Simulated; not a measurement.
# Single-point calculation of Mo

- system: Mo (slab, 5 atoms in the cell)
- method: DFT, PBEsol, plane waves, PAW, no spin polarisation

The structure derives from an entry of the Crystallography Open Database. Figures and captions count atoms from 1; the log counts them from 0 in places.

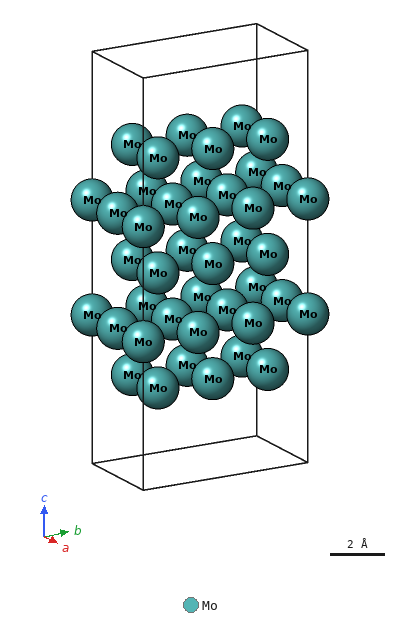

*The structure as given in the input (spheres-only view of the 2 × 3 repeat of the cell, with the vacuum cut short, seen slightly off an axis).*

The input:
```yaml
crystal:
  lattice:
    - [2.7100592323, 0.0, 0.0]
    - [-0.9033530774, 2.5550683474, 0.0]
    - [0.0, 0.0, 23.851016389]
  atoms:
    - { symbol: Mo, position: [0.5, 0.5, 0.3144520082] }
    - { symbol: Mo, position: [0.0, 0.0, 0.4072260041] }
    - { symbol: Mo, position: [0.5, 0.5, 0.5] }
    - { symbol: Mo, position: [0.0, 0.0, 0.5927739959] }
    - { symbol: Mo, position: [0.5, 0.5, 0.6855479918] }
basis:
  ecutwfc: 420
kpoints:
  mp_grid: { grid: [13, 13, 1] }
hamiltonian:
  xc: pbesol
scf:
  occupations: { method: gaussian, width: 0.1 }
output:
  forces: true
  eigenvalues: true
  stress: true
efield:
  axis: 3
  dipole_correction: true
  ramp_width: 0.04
accuracy: high
```

Run on 1 thread of AMD EPYC (Zen 3), 32 GiB of memory available, shared host.

Launch command:
```bash
dft run input.yaml --threads 1 --pin off --max-ram 2560MiB --backend cpu --events-out ev --progress --plain --runs-dir out
```

Output:
```
Engine: dft, x86_64-unknown-linux-gnu
Pseudopotentials: kind: paw
Pseudopotential: Mo, paw, valence charge 14, recommended cutoff 420 eV (normal), Mo.paw
Functional definition: PBEsol
  exchange = pbesol_x
  correlation = pbesol_c
Crystal: 5 atoms, lattice volume = 165.154 Å³
Basis set: ecut = 420 eV, 3289 PW (Γ), exchange–correlation on 48×48×360 points (8 copies of the dense FFT grid, shifted against one another)
Bands: 42, of which v1, the nominal top of the filled ones, is band 35 counted from 1 (34 counted from 0)
Symmetry: 4 space group operations
k-points: 49 of 169
Non-local potential: Mo, projectors of the file, l = 0: 3, l = 1: 2, l = 2: 2, l = 3: 1
PAW form: soft (Blöchl's): semilocal exchange-correlation on the pseudo side does not see the compensation charge
PAW frozen core: Mo, regenerated for the run's functional, and the local potential with it (the file was generated under x = pbe(κ = 0.804, μ = 0.2195149727645171), c = pbe(β = 0.06672455060314922))
PAW one-centre angular grid: Mo, 590 points (default); XC on 64 Gauss nodes
Initial density: superposition of atomic densities (neutral atoms: chi_scale 0, normalization atom), corrected by the library's trained network
Initial wavefunctions: pseudopotential atomic-orbital guess
Functional: x = pbesol(κ = 0.804, μ = 0.12345679012345678), c = pbesol(β = 0.046)
SCF iter   1: F=—  HF=-24484.593630 eV  |F-HF|=—  |Δ(HF+E_count)|=         —  Δρ=5.56e-3  dr2=1.16e-1  ethr=1.77e-3  p=0.000 e·Å  D=1.48e-14 V/Å  ΔV_dip=-0.00 eV  dr2_dipole=1.19e-7  V_vac-E_F(+/−)=4.89/4.89 eV  ⟨swp⟩=8.6  Hψ=10137  notcnv=0
efield: sawtooth ramp at fractional position 0.9800 (placed from the atoms, in the widest stretch of the axis that holds none; the zero of the levels goes with the place), width 0.0400; the density the first Hamiltonian is built on has a dipole p = 0.000 e·Å; the dipole correction subtracts the counter field D = 1.48e-14 V/Å, which shifts the + side's vacuum level by -0.00 eV against the − side's; the planar-averaged density in the ramp window peaks in size at 5.3e-5 e/Å³
preconditioner: auto → LDOS  [metal: Δε(μ)=0.005 eV  Ē_g=4.032 eV  σ=0.100 eV  W_gap=0.03  n_scr=16 (ndim 8)  ℏωp=15.8 eV  f_vac=0.468  D(μ)=4.42/eV (n_scr^D=16)  β→1.0]
SCF iter   2: F=—  HF=-24484.588706 eV  |F-HF|=—  |Δ(HF+E_count)|=   4.92e-3  Δρ=3.09e-3  dr2=3.34e-2  ethr=1.66e-4  p=0.000 e·Å  D=9.61e-6 V/Å  ΔV_dip=-0.00 eV  dr2_dipole=1.56e-7  V_vac-E_F(+/−)=4.77/4.77 eV  ⟨swp⟩=3.0  Hψ=4671  notcnv=0  defer=62
SCF iter   3: F=—  HF=-24484.582257 eV  |F-HF|=—  |Δ(HF+E_count)|=   6.45e-3  Δρ=6.48e-4  dr2=2.16e-3  ethr=4.77e-5  p=0.000 e·Å  D=4.44e-6 V/Å  ΔV_dip=-0.00 eV  dr2_dipole=1.53e-8  V_vac-E_F(+/−)=4.78/4.78 eV  ⟨swp⟩=2.5  Hψ=3572  notcnv=0  defer=62
SCF iter   4: F=—  HF=-24484.581906 eV  |F-HF|=—  |Δ(HF+E_count)|=   3.51e-4  Δρ=1.48e-4  dr2=6.71e-5  ethr=3.08e-6  p=0.000 e·Å  D=1.39e-6 V/Å  ΔV_dip=-0.00 eV  dr2_dipole=3.38e-9  V_vac-E_F(+/−)=4.76/4.76 eV  ⟨swp⟩=2.9  Hψ=3639  notcnv=0  defer=62
SCF iter   5: F=—  HF=-24484.581912 eV  |F-HF|=—  |Δ(HF+E_count)|=   5.76e-6  Δρ=4.56e-5  dr2=6.81e-6  ethr=9.59e-8  p=0.000 e·Å  D=4.11e-7 V/Å  ΔV_dip=-0.00 eV  dr2_dipole=7.71e-10  V_vac-E_F(+/−)=4.76/4.76 eV  ⟨swp⟩=2.9  Hψ=3893  notcnv=0  defer=35
SCF iter   6: F=—  HF=-24484.581916 eV  |F-HF|=—  |Δ(HF+E_count)|=   4.34e-6  Δρ=2.16e-5  dr2=1.89e-6  ethr=9.73e-9  p=0.000 e·Å  D=7.09e-8 V/Å  ΔV_dip=-0.00 eV  dr2_dipole=3.04e-11  V_vac-E_F(+/−)=4.75/4.75 eV  ⟨swp⟩=2.7  Hψ=3521  notcnv=0  defer=24
SCF iter   7: F=—  HF=-24484.581917 eV  |F-HF|=—  |Δ(HF+E_count)|=   5.55e-7  Δρ=5.23e-6  dr2=1.06e-7  ethr=2.70e-9  p=-0.000 e·Å  D=-5.61e-8 V/Å  ΔV_dip=0.00 eV  dr2_dipole=9.27e-12  V_vac-E_F(+/−)=4.75/4.75 eV  ⟨swp⟩=2.3  Hψ=2664  notcnv=0  defer=14
iter 8 met the thresholds in force, and the SCF goes on for the forces or the stress (scf.convergence.dr2_threshold)
SCF iter   8: F=-24484.581917 eV  HF=-24484.581917 eV  |F-HF|=5.35e-10  |Δ(HF+E_count)|=   5.33e-8  Δρ=1.65e-6  dr2=8.16e-9  ethr=1.43e-10  p=-0.000 e·Å  D=-8.36e-9 V/Å  ΔV_dip=0.00 eV  dr2_dipole=2.10e-14  V_vac-E_F(+/−)=4.75/4.75 eV  ⟨swp⟩=11.0  Hψ=9564  notcnv=0
SCF iter   9: F=—  HF=-24484.581917 eV  |F-HF|=—  |Δ(HF+E_count)|=   3.13e-9  Δρ=4.93e-7  dr2=6.75e-10  ethr=1.17e-11  p=-0.000 e·Å  D=-8.03e-9 V/Å  ΔV_dip=0.00 eV  dr2_dipole=1.43e-13  V_vac-E_F(+/−)=4.75/4.75 eV  ⟨swp⟩=2.4  Hψ=2644  notcnv=0
SCF iter  10: F=-24484.581917 eV  HF=-24484.581917 eV  |F-HF|=2.91e-11  |Δ(HF+E_count)|=  3.86e-10  Δρ=1.84e-7  dr2=6.88e-11  ethr=1.00e-12  p=0.000 e·Å  D=1.14e-8 V/Å  ΔV_dip=-0.00 eV  dr2_dipole=1.50e-13  V_vac-E_F(+/−)=4.75/4.75 eV  ⟨swp⟩=6.3  Hψ=8626  notcnv=0
SCF 1 converged in 10 iterations: F = -24484.581917 eV  dr2 = 6.88e-11
  greatest PAW one-centre occupation: 0.999 electrons in one spin orbital (limit 2), on the Mo atom at site 4 (counted from 0), in its partial waves of l = 0
```

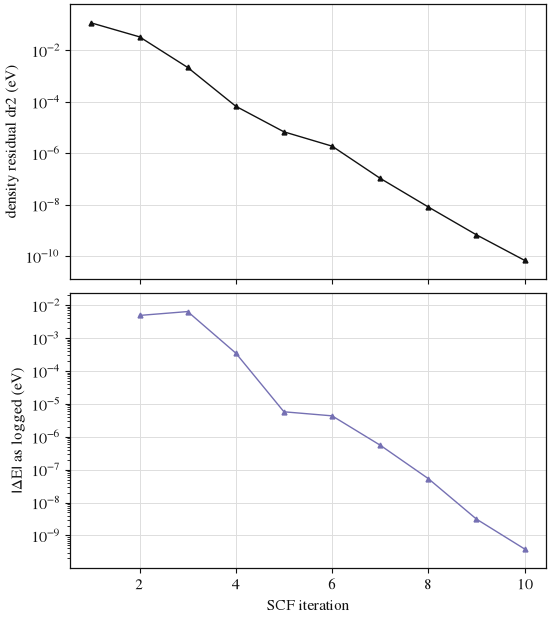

*Convergence of the self-consistent field: density residual dr2 and size of the energy change against the SCF iteration.*

The residual falls at every step.

```
SCF converged after 10 iterations
Free energy (F): -24484.581917 eV
Harris-Foulkes:  -24484.581917 eV  (|F-HF|=2.91e-11)
Internal energy: -24484.559458 eV  (E = F + TS)
E sigma→0 (E₀):  -24484.570688 eV
Entropy (-TS):   -0.022459 eV (-4.492 meV/atom)
Fermi energy:    7.521162 eV
Dipole field:    D = -0.000001 V/Å  (p = -0.000001 e·Å, saw-weighted, corrected)
Work function:   Φ+ = 4.7494 eV   Φ− = 4.7494 eV
Levels:          The Fermi level and band energies are counted from a zero that moves with the ramp; work functions are not
--- Per-component energies (eV) ---
  E_band       = -1218.350939
  E_kinetic    = 2200.711223
  E_local      = -78590.700157  (includes V_loc(G=0)·N_el)
  E_nonlocal   = 725.055246
  E_hartree    = 38155.357531
  E_xc         = -908.640455
  E_vxc        = -1137.860504  (∫ρ·V_xc dr)
  E_paw        = -15719.421792  (= ΣΔE_a)
  E_vpaw       = -726.271163  (= ΣTr[D̂ρ^β])
  E_aug_tail   = 0.000200  (compensation charges beyond the density's cutoff)
  E_efield     = 0.000000  (sawtooth field / dipole correction)
  E_vefield    = 0.000000  (∫n·V_field dr)
  E_ewald      = 29652.032249
  E_core_change = 1.046497  (= ΣΔE_core)
  E_smearing   = -0.022459  (= −TS)
  E_closure    = -0.000000  (closes the sum)
  Σ components = -24484.581917   (vs F -24484.581917, Δ=0.00e0)
--- Forces (eV/Å), atoms counted from 1 ---
  atom   1  Mo     0.00000000     0.00000000     0.65370523
  atom   2  Mo     0.00000000     0.00000000    -0.64603826
  atom   3  Mo     0.00000000    -0.00000000     0.00000093
  atom   4  Mo    -0.00000000     0.00000000     0.64603680
  atom   5  Mo     0.00000000     0.00000000    -0.65370441
  max |Σ_I F_I| component: 2.90e-7 eV/Å
--- Stress (GPa, compression-positive) ---
       -4.687900       0.316097      -0.000000
        0.316097      -4.464386      -0.000000
        0.000000       0.000000      -2.839336
  P = ⅓ Tr σ = -3.9972 GPa (-39.972 kbar)
--- Band table (eV; the first three rows and the last of 49) ---
  k-point 0: bands = ["-53.7401", "-53.6690", "-53.5381", "-53.4041", "-53.3990", "-28.3655", "-28.0668", "-27.6561", "-27.4298", "-27.3077", "-27.3036", "-27.1099", "-27.0601", "-27.0441", "-27.0434", "-27.0059", "-26.9189", "-26.9062", "-26.7832", "-26.7832", "0.4845", "1.4238", "2.1072", "2.4639", "2.5545", "4.0798", "4.5148", "5.1164", "5.6405", "5.9320", "5.9398", "5.9954", "6.0816", "6.4144", "6.6663", "7.4222", "7.8293", "8.6001", "8.7590", "8.7929", "8.8927", "8.9700"]
  k-point 1: bands = ["-53.7287", "-53.6597", "-53.5316", "-53.3971", "-53.3925", "-28.3431", "-28.0607", "-27.6796", "-27.4529", "-27.3454", "-27.3098", "-27.1102", "-27.0933", "-27.0768", "-27.0730", "-27.0366", "-26.9436", "-26.9364", "-26.8130", "-26.8127", "0.6783", "1.6060", "2.2944", "2.6527", "2.7486", "4.1344", "4.5545", "5.1455", "5.6620", "5.7095", "5.8251", "5.9191", "6.2004", "6.3522", "6.6453", "7.4206", "7.7058", "8.1226", "8.5069", "8.5969", "8.9215", "8.9375"]
  k-point 2: bands = ["-53.6966", "-53.6338", "-53.5139", "-53.3778", "-53.3744", "-28.2802", "-28.0525", "-27.7602", "-27.5440", "-27.4597", "-27.3317", "-27.2047", "-27.1943", "-27.1352", "-27.1264", "-27.0825", "-27.0384", "-27.0078", "-26.8490", "-26.8462", "1.2083", "2.0659", "2.7742", "3.1021", "3.2318", "4.2699", "4.6413", "5.2041", "5.3190", "5.4388", "5.7327", "5.7609", "5.8881", "6.5421", "6.8637", "6.9847", "7.3727", "8.1755", "8.3849", "8.4460", "8.7191", "8.8575"]
  k-point 48: bands = ["-53.4645", "-53.4165", "-53.3156", "-53.1754", "-53.1740", "-28.4510", "-28.3312", "-28.1453", "-27.9764", "-27.9704", "-27.9562", "-27.9279", "-27.8290", "-27.7200", "-27.6070", "-27.4255", "-27.4116", "-27.3916", "-27.1908", "-27.0384", "2.1006", "2.1987", "2.3095", "2.6493", "3.0937", "3.1492", "3.3518", "4.3654", "4.4396", "5.4554", "6.1254", "7.0771", "7.9729", "8.0548", "8.3214", "8.8171", "8.9714", "9.2785", "9.8926", "10.6907", "10.7576", "11.3822"]
```

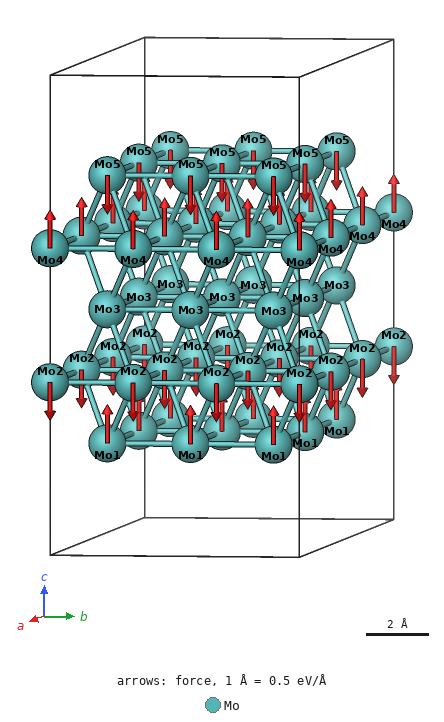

*Forces on the atoms as red arrows (ball-and-stick view of the 3 × 3 repeat of the cell, with the vacuum cut short, seen slightly off an axis; atoms are numbered from 1 in the order of the input).*

The largest act on Mo1, Mo5 (0.65 eV/Å); Mo2, Mo4 (0.65 eV/Å). The geometry is not a stationary point of this energy.

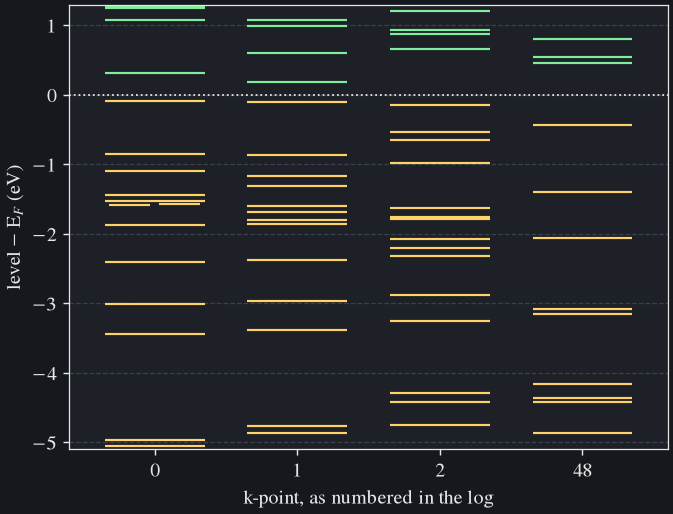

*Kohn–Sham levels near the Fermi level (dotted) at the few k-points that the log prints; levels within 0.02 eV of each other stand side by side.*

The system is metallic on the full mesh.

Key numbers:

```csv
quantity,value
outcome,converged
electrons treated,70
free energy,−24484.5819 eV
Fermi energy,7.521 eV
gap on the k-point mesh,none (metallic)
largest force (length of the vector),0.654 eV/Å
wall time,69 s
peak memory,0.57 GiB
```

Remarks:

Settings chosen away from the usual ones: accuracy set to high.
